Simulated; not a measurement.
# La on the Al site in AlN: how the atoms around it move

La on the Al site in AlN, a crystal with space group P6₃mc: neutral, in a supercell of 72 atoms. The atoms were relaxed with r²SCAN.

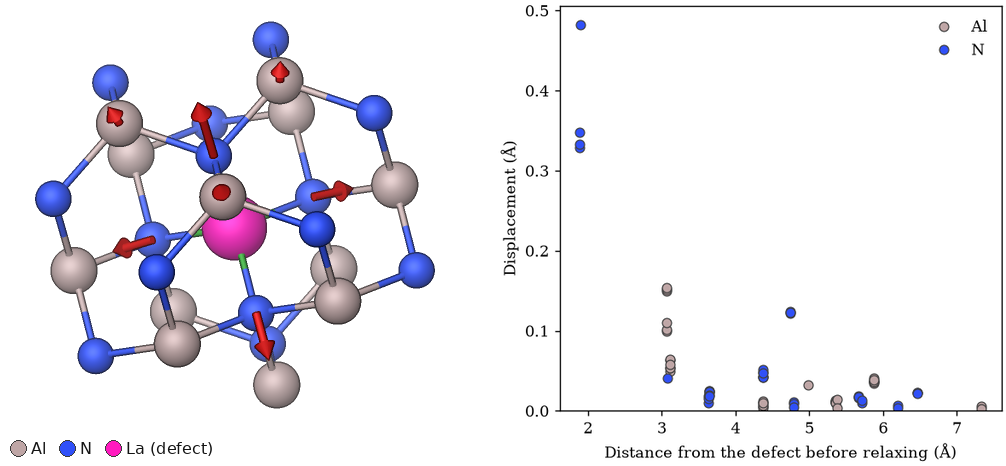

Left: the surroundings of the defect before relaxing, with arrows 3 times as long as the displacements. Right: how far each other atom moves.

The nearest neighbours of the La atom are four N. Their distance from it grows from 1.89 to 2.26 Å on average. They don't all do so alike: afterwards they lie between 2.23 and 2.32 Å away. The largest displacement of another atom is 0.48 Å; beyond 4.7 Å, half the shortest distance between a defect and its periodic image, no atom moves by more than 0.13 Å.

Measured cost: 2 min on 4 threads of Arm Neoverse V1, shared host (relaxation of atoms, r2SCAN, LaAl35N36, 72 atoms, k-mesh 1×1×1, cutoff 500 eV).
